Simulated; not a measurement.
# Bilayer T-TaS2: surface electronic structure, part 4 of 4

Wanted: the bands by layer, the work function or ionisation potential, and valence spectra of bilayer T-TaS2. The plain 1×1 cell leaves out the charge-density wave that the real sheet forms. Spin–orbit coupling is left out of the bands unless a step names it.

DFT, LDA, plane-wave PAW, default files, scalar-relativistic.

So far, work function, upper face (eV): step 3 (relaxing the atoms) 5.36; step 4 (bands by layer) 5.36.

## Step 5: Before relaxation

The unrelaxed cell shows how much of the result comes from relaxation.

Input file input.yaml:

```yaml
crystal:
  lattice:
    - [3.381812469, 0.0, 0.0]
    - [-1.690906234, 2.928735509, 0.0]
    - [0.0, 0.0, 24.3797108301]
  atoms:
    - { symbol: S, position: [0.333333333, 0.666666667, 0.692367147] }
    - { symbol: Ta, position: [0.666666667, 0.333333333, 0.630242032] }
    - { symbol: S, position: [0.0, 0.0, 0.56807223] }
    - { symbol: S, position: [0.666666667, 0.333333333, 0.43192777] }
    - { symbol: Ta, position: [0.0, 0.0, 0.369757968] }
    - { symbol: S, position: [0.333333333, 0.666666667, 0.307632853] }
kpoints:
  mp_grid: { grid: [12, 12, 1] }
scf:
  occupations: { method: fermi_dirac, width: 0.05 }
  n_extra_bands: 8
hamiltonian:
  xc: lda
  pseudopotentials: { kind: paw }
output:
  forces: true
  write_potential: true
  volumetric_format: []
  efg: { contact_densities: true }
  dos:
    projected: true
    de: 0.05
    e_range: [-30, 12]
    method: { smearing: { sigma: 0.15, scheme: gaussian } }
  eigenstates:
    kpoints:
      - [0.33333333, 0.33333333, 0.0]
      - [0.31666667, 0.31666667, 0.0]
      - [0.3, 0.3, 0.0]
      - [0.28333333, 0.28333333, 0.0]
      - [0.26666667, 0.26666667, 0.0]
      - [0.25, 0.25, 0.0]
      # [... 40 more points ...]
      - [0.36666667, 0.26666667, 0.0]
      - [0.35, 0.3, 0.0]
    e_range: [-8.0, 4.0]
    unfold:
      supercell_matrix: [[1, 0, 0], [0, 1, 0], [0, 0, 1]]
      layers:
        axis: 3
        edges: [0.143562, 0.400843, 0.453395, 0.546605, 0.599157, 0.856438]
```

The run is started by

```sh
$ dft run input.yaml --threads 2 --pin off --max-ram 4096MiB --backend cpu --events-out ev --progress --plain --runs-dir out
```

Numbers of over 12 decimals in the logs are rounded to 6 here.

Log:

```text
[...]
Crystal: 6 atoms, lattice volume = 241.467 Å³
Basis set: ecut = 420 eV, 4761 PW (Γ)
Bands: 33, of which v1, the nominal top of the filled ones, is band 25 counted from 1 (24 counted from 0)
Symmetry: 12 space group operations
[...]
k-points: 19 of 144
[...]
SCF iter   1: F=—  HF=-22849.694141 eV  |F-HF|=—  |Δ(HF+E_count)|=         —  Δρ=6.07e-3  dr2=1.99e-1  ethr=1.77e-3  ⟨swp⟩=8.4  Hψ=3260  notcnv=0  defer=5
[...]
SCF iter   7: F=-22849.661184 eV  HF=-22849.661184 eV  |F-HF|=5.55e-9  |Δ(HF+E_count)|=   1.26e-7  Δρ=1.70e-6  dr2=4.24e-9  ethr=2.00e-10  ⟨swp⟩=17.1  Hψ=5406  notcnv=0
SCF 1 converged in 7 iterations: F = -22849.661184 eV  dr2 = 4.24e-9
[...]
SCF converged after 7 iterations
Free energy (F): -22849.661184 eV
[...]
Internal energy: -22849.635330 eV  (E = F + TS)
E sigma→0 (E₀):  -22849.648257 eV
Entropy (-TS):   -0.025855 eV (-4.309 meV/atom)
Fermi energy:    2.121113 eV
[...]
--- Forces (eV/Å), atoms counted from 1 ---
  atom   1  S     -0.00000000    -0.00000000    -0.36162675
  atom   2  Ta    -0.00000000    -0.00000000    -0.03406454
  atom   3  S      0.00000000     0.00000000     0.29437218
  atom   4  S     -0.00000000    -0.00000000    -0.29437218
  atom   5  Ta     0.00000000     0.00000000     0.03406454
  atom   6  S      0.00000000     0.00000000     0.36162675
  max |Σ_I F_I| component: 0.00e0 eV/Å
[...]
atom   1  S  V_zz =    -1.845816   η = 0.0000   by run symmetry: allowed
            electrostatic potential = -1628.328377 V   contact ρ = 19606.234759 e/Å³
  atom   2  Ta V_zz =   -17.360640   η = 0.0000   by run symmetry: allowed
            electrostatic potential = -14478.734621 V   contact ρ = 8123675.469878 e/Å³
  atom   3  S  V_zz =    -1.414431   η = 0.0000   by run symmetry: allowed
            electrostatic potential = -1628.292009 V   contact ρ = 19606.353927 e/Å³
  atom   4  S  V_zz =    -1.414431   η = 0.0000   by run symmetry: allowed
            electrostatic potential = -1628.292009 V   contact ρ = 19606.353927 e/Å³
  atom   5  Ta V_zz =   -17.360640   η = 0.0000   by run symmetry: allowed
            electrostatic potential = -14478.734621 V   contact ρ = 8123675.469878 e/Å³
  atom   6  S  V_zz =    -1.845816   η = 0.0000   by run symmetry: allowed
            electrostatic potential = -1628.328377 V   contact ρ = 19606.234759 e/Å³
--- Band table (eV; the first three rows and the last of 19) ---
  k-point 0: bands = [... 21 lower, 1.3466, 1.3797, 1.3797, 2.1505, 2.1505, 2.1565, 2.1565, 2.4325, ... 4 higher]
  k-point 1: bands = [... 21 lower, 0.5741, 0.9271, 0.9599, 2.2046, 2.2618, 2.5922, 2.6114, 2.7249, ... 4 higher]
  k-point 2: bands = [... 21 lower, 0.3804, 0.3967, 0.4320, 1.9497, 2.0377, 3.1787, 3.1936, 3.2224, ... 4 higher]
  k-point 18: bands = [... 21 lower, -1.4077, -1.1480, -1.1480, 3.3399, 3.3399, 3.6292, 3.7334, 3.7334, ... 4 higher]
```

It took 14 s on 2 threads of Intel Xeon Platinum 8259CL at 2.50GHz (Skylake/Cascade Lake), shared host; peak memory 0.64 GiB.

This step gave:

| Property | Result |
| --- | --- |
| free energy | -22849.6612 eV |
| energy at zero smearing | -22849.6483 eV |
| smearing term TS | 0.02585 eV |
| Fermi energy | 2.121 eV |
| share of occupied states in no projected shell | 0.0112 of the occupied states in the window |
| DOS at the Fermi level | 3.171 states/eV/cell |
| work function, upper face | 5.314 eV |
| work function, lower face | 5.314 eV |

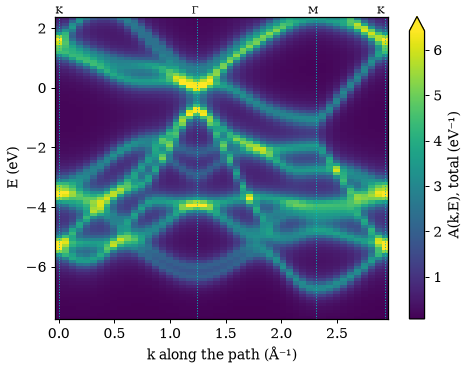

A(k,E), total over k along the path and E. Zero: Fermi level.

Peaks of A(k,E) at the labelled points: for each region the eleven nearest the zero at most, each over 6 % of that point's highest, and the highest may be left out; weight and spread sum the levels within three half widths or 0.3 eV, so near peaks share levels. Peaks of the spectral function, the first 40 of 52 rows:

| point | weight on | E (eV) | A (1/eV) | weight near the peak | rms spread of levels (eV) |
| --- | --- | --- | --- | --- | --- |
| K | total | -5.28 | 7.913 | 6 | 0.102 |
| K | total | -3.58 | 6.726 | 6 | 0.167 |
| K | total | 1.6 | 6.46 | 6 | 0.193 |
| K | top | -5.26 | 2.478 | 1.825 | 0.097 |
| K | top | -3.54 | 2.35 | 1.897 | 0.145 |
| K | top | 1.28 | 1.973 | 2.441 | 0.195 |
| K | top | 1.6 | 2.586 | 2.441 | 0.195 |
| K | middle | -5.34 | 0.334 | 0.246 | 0.104 |
| K | middle | -3.66 | 0.924 | 0.774 | 0.186 |
| K | middle | 1.58 | 0.413 | 0.294 | 0.105 |
| Γ | total | -6.34 | 2.008 | 2 | 0.194 |
| Γ | total | -6 | 2.03 | 2 | 0.194 |
| Γ | total | -3.92 | 6.517 | 4 | 0.004 |
| Γ | total | -2.92 | 2.048 | 1 | 0 |
| Γ | total | -2.16 | 1.982 | 1 | 0 |
| Γ | total | -0.76 | 6.868 | 4 | 0.017 |
| Γ | total | 0.04 | 7.481 | 5 | 0.112 |
| Γ | top | -6.34 | 0.695 | 0.72 | 0.193 |
| Γ | top | -6 | 0.758 | 0.72 | 0.193 |
| Γ | top | -3.92 | 2.391 | 1.472 | 0.004 |
| Γ | top | -2.92 | 0.634 | 0.299 | 0 |
| Γ | top | -2.16 | 0.629 | 0.316 | 0 |
| Γ | top | -0.76 | 1.907 | 1.07 | 0.017 |
| Γ | top | 0.04 | 3.026 | 2.031 | 0.106 |
| Γ | middle | -6.36 | 0.325 | 0.28 | 0.185 |
| Γ | middle | -6.02 | 0.227 | 0.28 | 0.185 |
| Γ | middle | -3.9 | 0.115 | 0.058 | 0.004 |
| Γ | middle | -2.92 | 0.382 | 0.224 | 0 |
| Γ | middle | -2.16 | 0.282 | 0.156 | 0 |
| Γ | middle | -0.76 | 0.341 | 0.203 | 0.017 |
| Γ | middle | 0.32 | 0.222 | 0.236 | 0.225 |
| Γ | middle | 0.66 | 0.237 | 0.214 | 0.185 |
| M | total | -6.72 | 3.166 | 2 | 0.037 |
| M | total | -4.78 | 3.727 | 3 | 0.204 |
| M | total | -3.94 | 4.525 | 4 | 0.194 |
| M | total | -2.76 | 3.565 | 2 | 0.026 |
| M | total | -1.96 | 3.529 | 2 | 0.033 |
| M | total | -1.06 | 3.136 | 2 | 0.064 |
| M | total | 2.32 | 3.624 | 4 | 0.263 |
| M | top | -6.72 | 1.005 | 0.635 | 0.037 |

The DOS has structure finer than the step of the table below, so its rows give means over 1 eV, whole bins alone (the curve runs from -16.5 to 3.38 eV). Peaks (eV: height): total -13.0: 10.1, -5.0: 7.94, -3.8: 11.2, -2.6: 6.97; S 3p -5.0: 5.64, -3.8: 6.84, -2.6: 5.75, -2.0: 4.12; Ta 5d -3.8: 3.87, 1.6: 3.07, 2.2: 4.39, 2.6: 4.48; S 3s -13.0: 8.16; Ta 6s -14.3: 0.419, -13.9: 0.427, -13.5: 0.417, 2.6: 0.358.

* holds the states left over by the projection beside any projected weight of its own. The DOS by E, zero at the Fermi level; means over each step; values in states/eV/cell:

| E (eV) | total | S 3p | Ta 5d | S 3s | Ta 6s | Ta 6p* |
| --- | --- | --- | --- | --- | --- | --- |
| -16 | 0 | 0 | 0 | 0 | 0 | 0 |
| -15 | 0.146 | 0.00323 | 1.1e-4 | 0.0844 | 0.0582 | 2.3e-4 |
| -14 | 1.27 | 0.0434 | 0.0228 | 0.832 | 0.365 | 0.00874 |
| -13 | 6.27 | 0.103 | 0.808 | 5.08 | 0.210 | 0.0514 |
| -12 | 0.314 | 0.00519 | 0.0143 | 0.287 | 0.00242 | 0.00392 |
| -11 | 0 | 0 | 0 | 0 | 0 | 0 |
| -10 | 0 | 0 | 0 | 0 | 0 | 0 |
| -9 | 0 | 0 | 0 | 0 | 0 | 0 |
| -8 | 0 | 0 | 0 | 0 | 0 | 0 |
| -7 | 0.373 | 0.212 | 0.100 | 0.00646 | 0.0504 | 0.00434 |
| -6 | 2.72 | 1.59 | 0.692 | 0.136 | 0.269 | 0.0347 |
| -5 | 5.28 | 3.58 | 1.28 | 0.156 | 0.151 | 0.113 |
| -4 | 7.23 | 4.55 | 2.28 | 0.219 | 0.0592 | 0.119 |
| -3 | 4.47 | 3.51 | 0.677 | 0.136 | 0.0399 | 0.107 |
| -2 | 3.63 | 3.06 | 0.430 | 0.0506 | 0.0108 | 0.0741 |
| -1 | 1.18 | 0.490 | 0.622 | 0.0227 | 0.0128 | 0.0297 |
| 0 | 2.73 | 0.735 | 1.87 | 0.0281 | 0.0195 | 0.0833 |
| 1 | 3.02 | 0.976 | 1.92 | 0.00760 | 0.0221 | 0.0971 |
| 2 | 3.98 | 0.699 | 3.08 | 0.0114 | 0.0900 | 0.0973 |

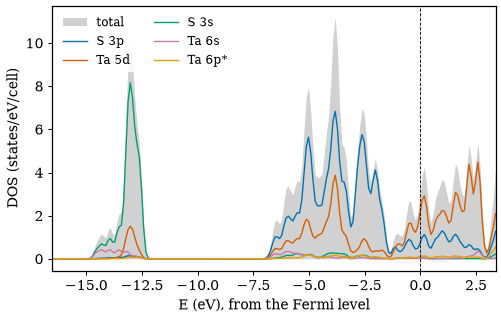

DOS, plotted against E.

From the Fermi level. The planar mean, electrostatic potential by z:

| z (Å) | planar mean, electrostatic potential (eV) |
| --- | --- |
| 0 | 5.31 |
| 1 | 5.31 |
| 2 | 5.31 |
| 3 | 5.31 |
| 4 | 5.31 |
| 5 | 5.30 |
| 6 | 4.92 |
| 7 | -2.98 |
| 8 | -7.17 |
| 9 | -16.1 |
| 10 | -7.12 |
| 11 | -3.43 |
| 12 | 4.85 |
| 13 | 2.20 |
| 14 | -7.35 |
| 15 | -12.7 |
| 16 | -8.53 |
| 17 | -6.55 |
| 18 | 3.99 |
| 19 | 5.26 |
| 20 | 5.31 |
| 21 | 5.31 |
| 22 | 5.31 |
| 23 | 5.31 |
| 24 | 5.31 |

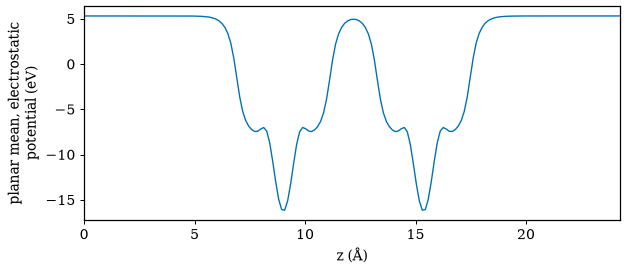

Planar mean, electrostatic potential, plotted against z.

Levels are drawn here with a half width of 0.2 eV, so heights of A(k,E) don't compare between steps with other widths.

Side by side:

| quantity | this run | base run | difference |
| --- | --- | --- | --- |
| work function, upper face (eV) | 5.3136 | 5.3621 | -0.0485 |
| work function, lower face (eV) | 5.3136 | 5.3621 | -0.0485 |
| DOS at the Fermi level (states/eV/cell) | 3.1714 | 2.6944 | 0.477 |

One result that differs is the work function, upper face, 5.31 eV against 5.36 eV.

## Step 6: Other settings: hamiltonian.hubbard

This step: DFT, LDA, plane-wave PAW, default files, scalar-relativistic; changed: hamiltonian.hubbard = {"sites": [{"species": "Ta", "l": "d", "u_eff": 8.0}], "double_counting": "fll"}.

Some settings are changed to see whether the read-outs move.

Input file input.yaml:

```yaml
crystal:
  lattice:
    - [3.2550490405, -3.0e-10, 0.0]
    - [-1.62752452, 2.8189551597, 0.0]
    - [0.0, 0.0, 24.3797108301]
  atoms:
    - { symbol: S, position: [0.3333333333, 0.6666666667, 0.6804592873] }
    - { symbol: Ta, position: [0.6666666667, 0.3333333333, 0.6170298502] }
    - { symbol: S, position: [0.0, 0.0, 0.5538581543] }
    - { symbol: S, position: [0.6666666667, 0.3333333333, 0.4461418457] }
    - { symbol: Ta, position: [0.0, 0.0, 0.3829701498] }
    - { symbol: S, position: [0.3333333333, 0.6666666667, 0.3195407127] }
kpoints:
  mp_grid: { grid: [12, 12, 1] }
scf:
  occupations: { method: fermi_dirac, width: 0.05 }
  n_extra_bands: 8
hamiltonian:
  xc: lda
  pseudopotentials: { kind: paw }
  hubbard: { sites: [{ species: Ta, l: d, u_eff: 8.0 }], double_counting: fll }
output:
  forces: true
  write_potential: true
  volumetric_format: []
  dos:
    projected: true
    de: 0.05
    e_range: [-30, 12]
    method: { smearing: { sigma: 0.15, scheme: gaussian } }
```

Log:

```text
S: projections on atomic orbitals take those of the free atom [Ne] 3s2 3p4, of charge +0.00 (hamiltonian.pseudopotentials.projection_atoms); the dataset's partial waves leave at most 1.6e-7 of an orbital's norm unspanned inside its sphere
Ta: projections on atomic orbitals take those of the free atom [Kr 4d10 4f14] 5s2 5p6 5d3 6s2, of charge +0.00 (hamiltonian.pseudopotentials.projection_atoms); the dataset's partial waves leave at most 6.0e-5 of an orbital's norm unspanned inside its sphere
[...]
Crystal: 6 atoms, lattice volume = 223.704 Å³
Basis set: ecut = 420 eV, 4449 PW (Γ)
Bands: 33, of which v1, the nominal top of the filled ones, is band 25 counted from 1 (24 counted from 0)
Symmetry: 12 space group operations
[...]
k-points: 19 of 144
[...]
SCF iter   1: F=—  HF=-22832.702905 eV  |F-HF|=—  |Δ(HF+E_count)|=         —  Δρ=4.70e-2  dr2=7.51e0  ethr=3.10e-3  ⟨swp⟩=9.3  Hψ=3559  notcnv=0  defer=3
[...]
SCF iter  11: F=-22830.826468 eV  HF=-22830.826468 eV  |F-HF|=1.59e-8  |Δ(HF+E_count)|=   9.78e-7  Δρ=4.62e-6  dr2=3.76e-8  ethr=2.00e-10  ⟨swp⟩=18.2  Hψ=6474  notcnv=0
SCF 1 converged in 11 iterations: F = -22830.826468 eV  dr2 = 3.76e-8
[...]
SCF converged after 11 iterations
Free energy (F): -22830.826468 eV
[...]
Internal energy: -22830.806057 eV  (E = F + TS)
E sigma→0 (E₀):  -22830.816263 eV
Entropy (-TS):   -0.020410 eV (-3.402 meV/atom)
Fermi energy:    3.043084 eV
[...]
--- Forces (eV/Å), atoms counted from 1 ---
  atom   1  S     -0.00000000    -0.00000000     0.32182807
  atom   2  Ta     0.00000000     0.00000000     0.09128451
  atom   3  S      0.00000000     0.00000000    -0.17812184
  atom   4  S     -0.00000000    -0.00000000     0.17812184
  atom   5  Ta    -0.00000000     0.00000000    -0.09128451
  atom   6  S      0.00000000     0.00000000    -0.32182807
  max |Σ_I F_I| component: 2.31e-18 eV/Å
--- Band table (eV; the first three rows and the last of 19) ---
  k-point 0: bands = [... 21 lower, 2.1992, 2.3402, 2.3402, 3.1992, 3.3018, 3.3018, 3.3198, 3.3198, ... 4 higher]
  k-point 1: bands = [... 21 lower, 1.5013, 1.7914, 1.9306, 3.1754, 3.3570, 3.6466, 3.7236, 3.7953, ... 4 higher]
  k-point 2: bands = [... 21 lower, 1.1028, 1.2459, 1.3931, 2.8883, 3.0880, 4.0620, 4.3641, 4.4700, ... 4 higher]
  k-point 18: bands = [... 21 lower, -0.8268, -0.3753, -0.3753, 4.3031, 4.6760, 4.6760, 4.9880, 4.9960, ... 4 higher]
Occupation matrices written to <dir>
```

Run time: 7.6 s. Hardware: 2 threads; peak memory 0.6 GiB.

Numbers from this step:

| Quantity | Value |
| --- | --- |
| free energy | -22830.8265 eV |
| energy at zero smearing | -22830.8163 eV |
| smearing term TS | 0.02041 eV |
| Fermi energy | 3.043 eV |
| share of occupied states in no projected shell | 0.0125 of the occupied states in the window |
| DOS at the Fermi level | 2.51 states/eV/cell |
| work function, upper face | 5.044 eV |
| work function, lower face | 5.044 eV |

The two runs compared:

| quantity | this run | base run | difference |
| --- | --- | --- | --- |
| work function, upper face (eV) | 5.0443 | 5.3621 | -0.318 |
| work function, lower face (eV) | 5.0443 | 5.3621 | -0.318 |
| DOS at the Fermi level (states/eV/cell) | 2.51 | 2.6944 | -0.184 |

The two runs differ clearly in the work function, upper face: 5.04 eV against 5.36 eV.

The work function move by 0.32 eV at most against the base run.

## Step 7: Summary of results

```json
{"work function": "5.36 eV"}
```

**Reading.** The Fermi level of bilayer T-TaS2 lies 5.36 eV below the vacuum. At 1486.7 eV the valence spectrum has its highest listed peaks within 13 eV at 2.5 eV (mixed, S 3p leading), 3.7 eV (Ta 5d), 4.7 eV (Ta 5d), 5.3 eV (Ta 5d) and 6.0 eV (Ta 5d), and the deeper S 3s line at 13.1 eV is higher still. The shell named is the one with most of the intensity, cross sections included, not always the one with most states there. With the starting cell and positions, the work function moves from 5.36 to 5.31 eV. The run has no spin polarisation and ends without a clear gap; magnetic or distorted states weren't searched for. The structure comes from a computed Materials Project entry, not from a measurement. This material forms a charge-density wave below an ordering temperature, which the 1×1 cell can't hold. Small or evenly spaced maxima in the DOS and spectra can be ripples of the k-mesh. Spin–orbit coupling is left out, which matters for the heavy atoms here.

[Logs are printed without paths, hosts, clocks, repeated set-up lines and the standing remarks that a program may print on its own settings, such as how far it seeks lower states.]

[Hosts, paths, dates, database ids (printed as entryN), source tags and the programs' standing remarks are cut or masked in the printed files.]

[Maps of the electrostatic potential energy from the program leave out the sawtooth potential of an applied field or a dipole correction, so their vacuum need not be flat; work functions include it.]
